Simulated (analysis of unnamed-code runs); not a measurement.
# A hopping polaron: hole on F in K₂TiF₆

In K₂TiF₆ (P3̄m1) one electron was removed, and the hole traps itself on an F atom with the lattice distorted round it. The picture follows the energy (PBEsol+U, 54 atoms) while all atoms move in a straight line from the structure with the hole on one atom to that with it on another, 2.4 Å away, keeping the lowest state found at each point.

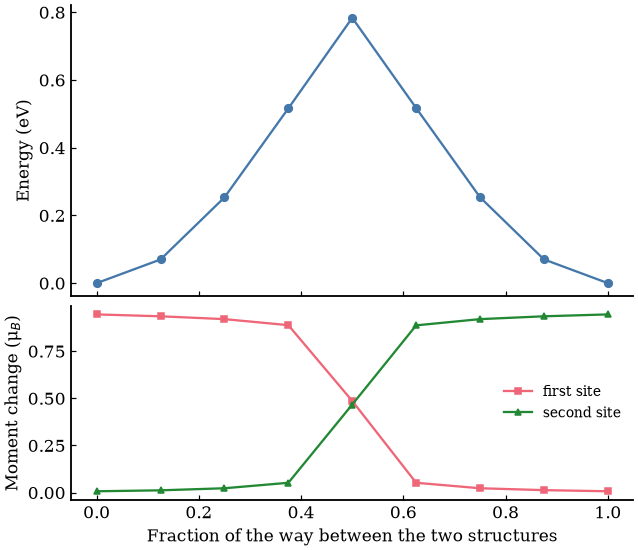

The energy rises to 0.78 eV halfway, and both ends are alike. At the start the hole sits on the first F atom, whose moment differs from that in the host by 0.94 μB; at the end it sits on the second. At the top both atoms share it (0.49 and 0.47 μB). The straight line between the structures isn't the lowest path, and only a few of its points were run, so this is a rough figure for the barrier. Both the trapping and the barrier depend on the U that was chosen. A hole shared by two neighbouring anions wasn't compared.

Unless a measurement is named, the values are calculated.

Wall times in the study that this comes from, which may hold more runs than are used here (K2TiF6, 54 atoms, k-mesh 1×1×1, cutoff 420 eV), all on 4 threads of Arm Neoverse V1, shared host:

| run | level | charge | runs | wall time |
| --- | --- | --- | --- | --- |
| relaxation of atoms | PBEsol+U | 0 | 1 | 28 s |
| relaxation of atoms | PBEsol+U, spin-polarised | +1 | 2 | 2.4 to 2.5 min each |
| SCF, from a saved state | PBEsol+U, spin-polarised | +1 | 10 | 29 to 50 s each |
| SCF | PBEsol+U, spin-polarised | +1 | 1 | 40 s |

Each time is that of one step. Some steps read the files of earlier runs, which need not all be listed here.
